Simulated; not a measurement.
# Refractive index and extinction of BN

BN in the hexagonal space group P6₃/mmc, a = 2.498 Å and c = 6.636 Å. The response was computed with PBE, for independent particles, on a mesh of 15 × 15 × 5 k-points, with Gaussian lines of 0.25 eV full width. The curves follow from the dielectric function for the field across the optic axis.

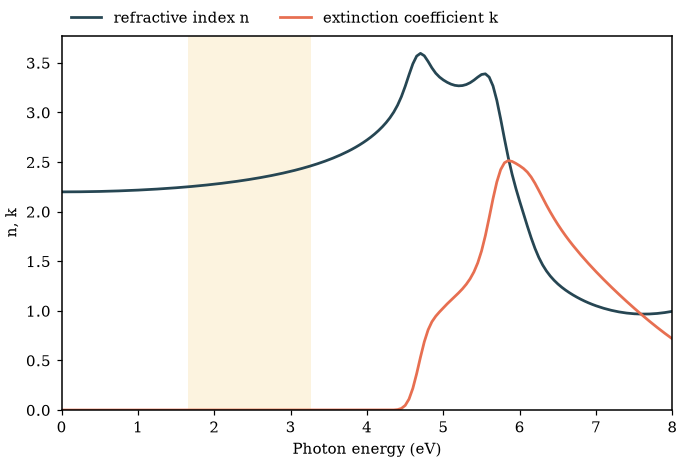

Far below the gap n is 2.20, and at 3 eV it has grown to 2.41. The smallest vertical gap on the mesh is 4.69 eV. k, which sets how fast the wave dies away, is largest at 5.8 eV (2.51). Visible light is shaded. All of it lies below the calculated gap, so a perfect crystal would be colourless at this level.

Weak waves in the curves can still stem from the k-mesh. Excitons, which would raise the index near the gap, are left out. Local fields are left out too. The smallest gap of all, 4.25 eV on the mesh, is indirect; the weak absorption that sets in there needs phonons and is missing here. Since PBE tends to underestimate gaps, a measured index is probably lower.

Measured cost: 9 s on 4 threads of Arm Neoverse V1, shared host (SCF and optical response, PBE, BN, 4 atoms, k-mesh 10×10×4, cutoff 420 eV, dense mesh 15×15×5).
